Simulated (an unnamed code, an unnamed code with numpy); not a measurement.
# Band extrema and thermoelectric coefficients of SnO2 (Cassiterite), part 3 of 3

Aim: where do the bands of SnO2 (Cassiterite) have their extrema, how heavy are electrons and holes, and what Seebeck coefficient follows?

unnamed code; DFT PBEsol, scalar-relativistic, plane waves, PAW; PAW set soft_1.

So far, gap on the ground-state mesh (eV): step 2 (a first look on a coarse mesh) 1.18; step 3 (relaxing cell and atoms, k-mesh 6×6×8, smearing width 0.02 eV) 0.925; step 6 (k-mesh 6×6×8, smearing width 0.01 eV, other band count) 0.925.

**7. Transport from the interpolated bands**

Boltzmann transport with one relaxation time: doping only moves the chemical potential, and τ drops out of the Seebeck and Hall coefficients.

This step: DFT PBEsol, scalar-relativistic, plane waves, PAW; PAW set soft_1 (unnamed code with numpy post-processing).

Numbers from this step:

```
hole density-of-states mass at 300 K     : 1.48 m_e, all valleys
electron density-of-states mass at 300 K : 0.178 m_e, all valleys; rough where light
gap used                                 : 0.9249 eV
```

Rigid bands, constant relaxation time; rows that the mesh does not resolve are left out; y agrees with x. Transport, by row, the first 40 of 43 rows:

| T (K) | doping (cm^-3, + holes) | mu - E_VBM (eV) | S x (uV/K) | S z (uV/K) | sigma/tau x (1/(Ω m s)) | sigma/tau z (1/(Ω m s)) | kappa_e/tau x (W/(m K s)) | kappa_e/tau z (W/(m K s)) | S² sigma/tau x (W/(m K² s)) | S² sigma/tau z (W/(m K² s)) | R_H, B along z (cm³/C) | Lorenz number (1e-8 V²/K²) | conductivity mass (m_e) | minority/majority carriers | mean S with tau ~ 1/DOS (uV/K) |
| --- | --- | --- | --- | --- | --- | --- | --- | --- | --- | --- | --- | --- | --- | --- | --- |
| 300 | -1.00e21 | 2.201 | -7 | -8.5 | 6.89e19 | 8.18e19 | 5.01e14 | 5.85e14 | 3.35e9 | 5.85e9 | -0.00622 | 2.41 | 0.385 | 4.80e-39 | -2.3 |
| 300 | -3.00e20 | 1.612 | -15.7 | -19.2 | 2.64e19 | 3.24e19 | 1.98e14 | 2.35e14 | 6.53e9 | 1.19e10 | -0.021 | 2.46 | 0.297 | 1.30e-28 | -7.2 |
| 300 | -1.00e20 | 1.298 | -28.3 | -28.1 | 1.08e19 | 1.30e19 | 7.93e13 | 9.08e13 | 8.69e9 | 1.03e10 | -0.0628 | 2.4 | 0.244 | 7.20e-23 | -11.1 |
| 300 | -3.00e18 | 0.9505 | -186.2 | -188.4 | 4.33e17 | 4.79e17 | 2.54e12 | 2.81e12 | 1.50e10 | 1.70e10 | -2.08 | 1.96 | 0.189 | 1.60e-15 | -133.4 |
| 300 | -1.00e18 | 0.9132 | -272.7 | -275.6 | 1.46e17 | 1.61e17 | 8.25e11 | 9.10e11 | 1.09e10 | 1.22e10 | -6.25 | 1.88 | 0.186 | 2.10e-14 | -209.8 |
| 300 | -1.00e17 | 0.8495 | -467.2 | -470.2 | 1.47e16 | 1.61e16 | 8.13e10 | 8.98e10 | 3.22e9 | 3.56e9 | -62.5 | 1.85 | 0.185 | 2.40e-12 | -400.8 |
| 300 | 1.00e17 | 0.1581 | 740.6 | 742.3 | 2.00e15 | 1.43e15 | 1.10e10 | 7.99e9 | 1.10e9 | 7.87e8 | 63 | 1.84 | 1.56 | 2.50e-12 | 686.1 |
| 300 | 1.00e18 | 0.0985 | 542.3 | 544.1 | 2.00e16 | 1.43e16 | 1.10e11 | 7.99e10 | 5.87e9 | 4.23e9 | 6.3 | 1.85 | 1.56 | 2.50e-14 | 488 |
| 300 | 3.00e18 | 0.0697 | 448.1 | 449.8 | 5.98e16 | 4.28e16 | 3.31e11 | 2.40e11 | 1.20e10 | 8.66e9 | 2.1 | 1.85 | 1.56 | 2.70e-15 | 393.9 |
| 300 | 1.00e19 | 0.0372 | 345.7 | 347.5 | 1.99e17 | 1.42e17 | 1.11e12 | 8.04e11 | 2.38e10 | 1.72e10 | 0.63 | 1.86 | 1.57 | 2.30e-16 | 292.2 |
| 300 | 3.00e19 | 0.0051 | 255 | 256.7 | 5.90e17 | 4.24e17 | 3.35e12 | 2.44e12 | 3.84e10 | 2.79e10 | 0.21 | 1.9 | 1.58 | 2.20e-17 | 203 |
| 300 | 1.00e20 | -0.0383 | 163.8 | 165.3 | 1.91e18 | 1.37e18 | 1.14e13 | 8.34e12 | 5.11e10 | 3.76e10 | 0.063 | 2 | 1.63 | 1.20e-18 | 115.7 |
| 300 | 3.00e20 | -0.0972 | 97.4 | 99.4 | 5.33e18 | 3.87e18 | 3.44e13 | 2.57e13 | 5.05e10 | 3.83e10 | 0.021 | 2.17 | 1.75 | 4.20e-20 | 55.8 |
| 300 | 1.00e21 | -0.206 | 49.8 | 57.1 | 1.51e19 | 1.15e19 | 1.04e14 | 8.33e13 | 3.75e10 | 3.76e10 | 0.00629 | 2.32 | 2.03 | 1.90e-22 | 19.2 |
| 600 | -3.00e20 | 1.607 | -32 | -32.2 | 2.66e19 | 3.22e19 | 3.84e14 | 4.62e14 | 2.71e10 | 3.34e10 | -0.0209 | 2.4 | 0.297 | 1.50e-14 | -11.2 |
| 600 | -1.00e20 | 1.29 | -56.6 | -58.5 | 1.08e19 | 1.27e19 | 1.49e14 | 1.76e14 | 3.45e10 | 4.36e10 | -0.0627 | 2.31 | 0.247 | 2.10e-11 | -26.2 |
| 600 | -3.00e19 | 1.091 | -108.4 | -111 | 3.71e18 | 4.25e18 | 4.70e13 | 5.44e13 | 4.36e10 | 5.24e10 | -0.209 | 2.12 | 0.218 | 3.30e-9 | -65.7 |
| 600 | -3.00e18 | 0.9012 | -272.6 | -275.3 | 4.06e17 | 4.55e17 | 4.56e12 | 5.21e12 | 3.02e10 | 3.45e10 | -2.09 | 1.88 | 0.2 | 1.30e-6 | -219.6 |
| 600 | -1.00e18 | 0.8384 | -364 | -366.9 | 1.36e17 | 1.53e17 | 1.51e12 | 1.72e12 | 1.81e10 | 2.06e10 | -6.28 | 1.86 | 0.199 | 1.30e-5 | -307.9 |
| 600 | -1.00e17 | 0.7167 | -560.5 | -563.5 | 1.37e16 | 1.53e16 | 1.56e11 | 1.76e11 | 4.31e9 | 4.87e9 | -62.7 | 1.9 | 0.198 | 0.0014 | -503.2 |
| 600 | 1.00e17 | 0.3756 | 817.5 | 814.2 | 1.78e15 | 1.32e15 | 6.24e10 | 6.45e10 | 1.19e9 | 8.74e8 | 57.5 | 6.47 | 1.74 | 0.0014 | 325.4 |
| 600 | 1.00e18 | 0.2565 | 639.8 | 647.2 | 1.76e16 | 1.30e16 | 1.94e11 | 1.62e11 | 7.20e9 | 5.43e9 | 6.4 | 1.9 | 1.76 | 1.40e-5 | 572.6 |
| 600 | 3.00e18 | 0.1995 | 545.5 | 553 | 5.27e16 | 3.88e16 | 5.70e11 | 4.73e11 | 1.57e10 | 1.19e10 | 2.13 | 1.86 | 1.76 | 1.50e-6 | 483.3 |
| 600 | 1.00e19 | 0.1364 | 442.3 | 449.9 | 1.75e17 | 1.29e17 | 1.90e12 | 1.57e12 | 3.43e10 | 2.62e10 | 0.64 | 1.86 | 1.76 | 1.30e-7 | 380.8 |
| 600 | 3.00e19 | 0.0773 | 349.1 | 356.8 | 5.23e17 | 3.86e17 | 5.69e12 | 4.73e12 | 6.37e10 | 4.92e10 | 0.213 | 1.87 | 1.77 | 1.40e-8 | 288 |
| 600 | 1.00e20 | 0.0074 | 250.3 | 258.6 | 1.71e18 | 1.27e18 | 1.89e13 | 1.59e13 | 1.07e11 | 8.48e10 | 0.0641 | 1.91 | 1.8 | 1.10e-9 | 190.4 |
| 600 | 3.00e20 | -0.0697 | 168 | 178.3 | 4.87e18 | 3.67e18 | 5.62e13 | 4.82e13 | 1.37e11 | 1.17e11 | 0.0214 | 2 | 1.89 | 8.30e-11 | 110.7 |
| 600 | 1.00e21 | -0.189 | 95.6 | 112.2 | 1.41e19 | 1.13e19 | 1.76e14 | 1.60e14 | 1.28e11 | 1.42e11 | 0.00642 | 2.16 | 2.14 | 2.50e-12 | 43.7 |
| 900 | -3.00e20 | 1.599 | -47.8 | -47.8 | 2.64e19 | 3.19e19 | 5.60e14 | 6.71e14 | 6.04e10 | 7.30e10 | -0.0209 | 2.35 | 0.299 | 1.10e-9 | -17.4 |
| 900 | -1.00e20 | 1.277 | -83.5 | -85.9 | 1.05e19 | 1.25e19 | 2.10e14 | 2.48e14 | 7.36e10 | 9.22e10 | -0.0629 | 2.21 | 0.252 | 2.10e-7 | -41.9 |
| 900 | -3.00e19 | 1.066 | -149.7 | -152.9 | 3.57e18 | 4.12e18 | 6.45e13 | 7.55e13 | 7.99e10 | 9.63e10 | -0.21 | 2.02 | 0.225 | 1.10e-5 | -98.6 |
| 900 | -1.00e19 | 0.9403 | -229.3 | -232.6 | 1.25e18 | 1.43e18 | 2.14e13 | 2.49e13 | 6.57e10 | 7.72e10 | -0.631 | 1.92 | 0.215 | 1.60e-4 | -175.2 |
| 900 | -3.00e18 | 0.8316 | -326.5 | -330 | 3.83e17 | 4.36e17 | 6.58e12 | 7.57e12 | 4.08e10 | 4.74e10 | -2.1 | 1.92 | 0.212 | 0.0022 | -270.2 |
| 900 | -1.00e18 | 0.7433 | -414.8 | -419.2 | 1.31e17 | 1.49e17 | 2.76e12 | 2.99e12 | 2.25e10 | 2.61e10 | -6.16 | 2.3 | 0.21 | 0.02 | -360.4 |
| 900 | -1.00e17 | 0.6167 | -472.8 | -500.4 | 2.78e16 | 3.10e16 | 3.32e12 | 2.86e12 | 6.22e9 | 7.77e9 | -27.3 | 12.2 | - | 0.51 | -495.2 |
| 900 | 1.00e17 | 0.5645 | -339.3 | -413.9 | 1.66e16 | 1.77e16 | 5.09e12 | 4.41e12 | 1.91e9 | 3.03e9 | -38.6 | 31.9 | - | 0.51 | -545.4 |
| 900 | 1.00e18 | 0.4397 | 485.9 | 421.3 | 1.83e16 | 1.52e16 | 4.66e12 | 5.06e12 | 4.32e9 | 2.71e9 | -1.82 | 30.8 | 1.66 | 0.021 | -480.5 |
| 900 | 3.00e18 | 0.3558 | 578.2 | 582.4 | 4.69e16 | 3.69e16 | 2.46e12 | 2.69e12 | 1.57e10 | 1.25e10 | 1.77 | 6.47 | 1.94 | 0.0024 | 47.6 |
| 900 | 1.00e19 | 0.262 | 500.6 | 516.8 | 1.53e17 | 1.20e17 | 3.00e12 | 2.95e12 | 3.84e10 | 3.19e10 | 0.648 | 2.34 | 1.99 | 2.10e-4 | 370.4 |
| 900 | 3.00e19 | 0.1753 | 409.1 | 426.5 | 4.56e17 | 3.57e17 | 7.60e12 | 7.23e12 | 7.64e10 | 6.49e10 | 0.22 | 1.96 | 2 | 2.30e-5 | 334.1 |

Mean of the diagonal. Table of Seebeck coefficient by p-type doping:

| p-type doping (cm^-3) | 300 K (μV/K) | 600 K (μV/K) | 900 K (μV/K) |
| --- | --- | --- | --- |
| 1.0e17 | 741 | 816 | -364 |
| 1.0e18 | 543 | 642 | 464 |
| 3.0e18 | 449 | 548 | 580 |
| 1.0e19 | 346 | 445 | 506 |
| 3.0e19 | 256 | 352 | 415 |
| 1.0e20 | 164 | 253 | 314 |
| 3.0e20 | 98.1 | 171 | 228 |
| 1.0e21 | 52.3 | 101 | 147 |

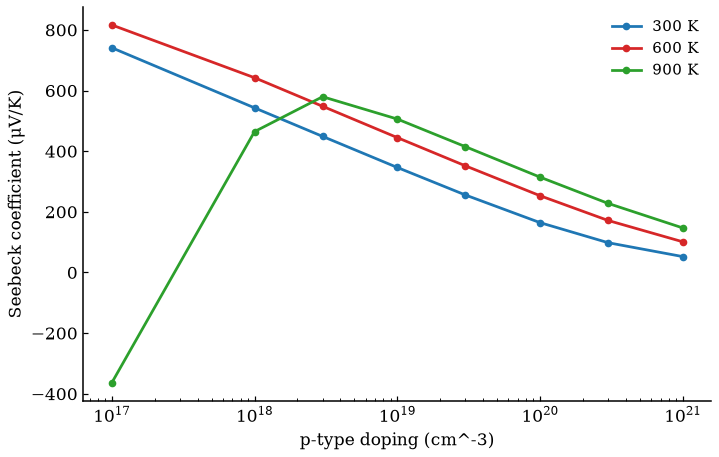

Seebeck coefficient, plotted against p-type doping.

The density of states has structure finer than the step of the table below, so its rows give means over 0.2 eV, whole bins alone (the curve runs from -1.5 to 2.42 eV). Peaks (eV: height): -1.24: 10.6, -1.08: 9.19, -0.76: 13.1.

Density of states against energy, zero at the valence-band maximum; means over each step:

| energy (eV) | density of states (states/eV/cell) |
| --- | --- |
| -1.4 | 6.05 |
| -1.2 | 8.32 |
| -1.0 | 7.78 |
| -0.8 | 11.0 |
| -0.6 | 3.34 |
| -0.4 | 1.53 |
| -0.2 | 0.608 |
| 0.0 | 0.0998 |
| 0.2 | 0 |
| 0.4 | 0 |
| 0.6 | 0 |
| 0.8 | 0 |
| 1.0 | 0.0102 |
| 1.2 | 0.0269 |
| 1.4 | 0.0406 |
| 1.6 | 0.0601 |
| 1.8 | 0.0754 |
| 2.0 | 0.0971 |
| 2.2 | 0.114 |

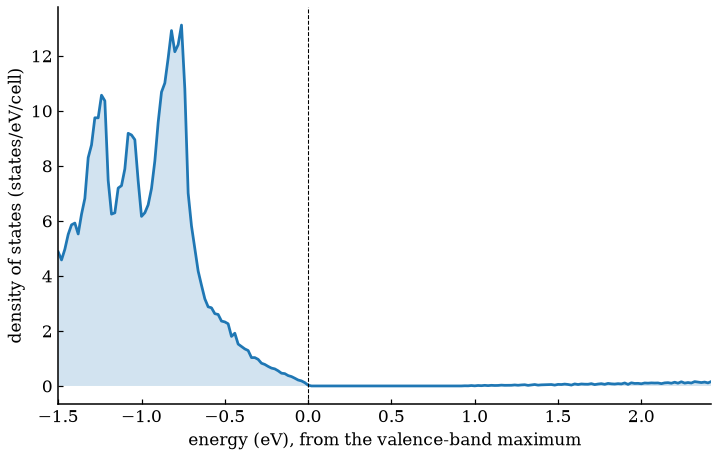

Density of states against energy.

The hot, lightly doped rows show conduction by both carriers. Its onset is set by the gap, which a semilocal level does not get right.

Settings: bands on 10×10×16 points, 1240 star functions (5 a point), sums on 60×60×90; no shift of the gap.

The thermal density-of-states mass of electrons, 0.18 mₑ, agrees with 0.18 mₑ from the curvature and the valley count.

**8. Outcome**

```
gap                                                      : 0.925 eV, direct
valence-band maximum                                     : Γ
conduction-band minimum                                  : Γ
electron masses (mₑ)                                     : 0.168, 0.186, 0.186
hole masses (mₑ)                                         : 1.26, 1.26, 1.75
Seebeck coefficient at 300 K, p-type 1e19 cm⁻³ (x, y, z) : 346, 346, 348 µV/K
```

SnO2 (Cassiterite) has a direct gap of 0.92 eV at this level, from Γ to Γ, with conductivity masses of 0.18 mₑ (from the curvature) for electrons and 1.4 mₑ for holes. The conduction valley is nearly isotropic. At 1e20 cm⁻³ and 300 K the power factor over τ is larger for holes, by a factor of 5.1; equal relaxation times are assumed, which favours heavy bands. At low doping and high temperature, carriers excited across this gap cut the Seebeck coefficient and raise the Lorenz number. Between 1e17 and 1e18 cm⁻³ the Seebeck coefficient of holes falls by 198 µV/K, the (k/e) ln 10 = 198 µV/K a decade of a non-degenerate gas. Semilocal functionals usually give gaps that are too small, and light masses that are too light along with them. Spin–orbit coupling is left out, which can shift and split bands of the heavier elements. The PAW files were made for PBE, whichever functional acts on the valence electrons.

Comparison with the measured values:

| quantity | measured | PBEsol |
| --- | --- | --- |
| band gap (least gap) (eV) | 3.6 | 0.92 (-2.68 eV) |

Measured values from pmc:9565917 (2022).

How well it matches: The band gap is off by -2.68 eV. Local and semilocal functionals usually give gaps below the measured ones. Spin-orbit coupling, left out here, can change the gap with such heavy elements. Zero-point and thermal motion shift the measured gap.

Wall times in the study that this comes from, which may hold more runs than are used here (unnamed code, PBEsol, SnO2, 6 atoms, cutoff 600 eV), all on 4 threads of Arm Neoverse V1, shared host:

| run | k-mesh | dense mesh | runs | wall time |
| --- | --- | --- | --- | --- |
| SCF | 4×4×6 | – | 1 | 1.5 s |
| cell relaxation | 6×6×8 | – | 2 | 6.3 to 17 s each |
| SCF, dense-mesh levels and bands, from a saved state | 6×6×8 | 10×10×16 | 1 | 11 s |
| SCF and states at listed k-points, from a saved state | 6×6×8 | – | 1 | 7.2 s |

Each time is that of one step. Some steps read the files of earlier runs, which need not all be listed here.

[Launcher and loader lines and one remark on files are left out of these logs.]

[Logs are printed without paths, hosts, clocks, repeated set-up lines and the standing remarks that a program may print on its own settings, such as how far it seeks lower states.]

[Hosts, paths, dates, database ids (printed as entryN), source tags and the programs' standing remarks are cut or masked in the printed files.]
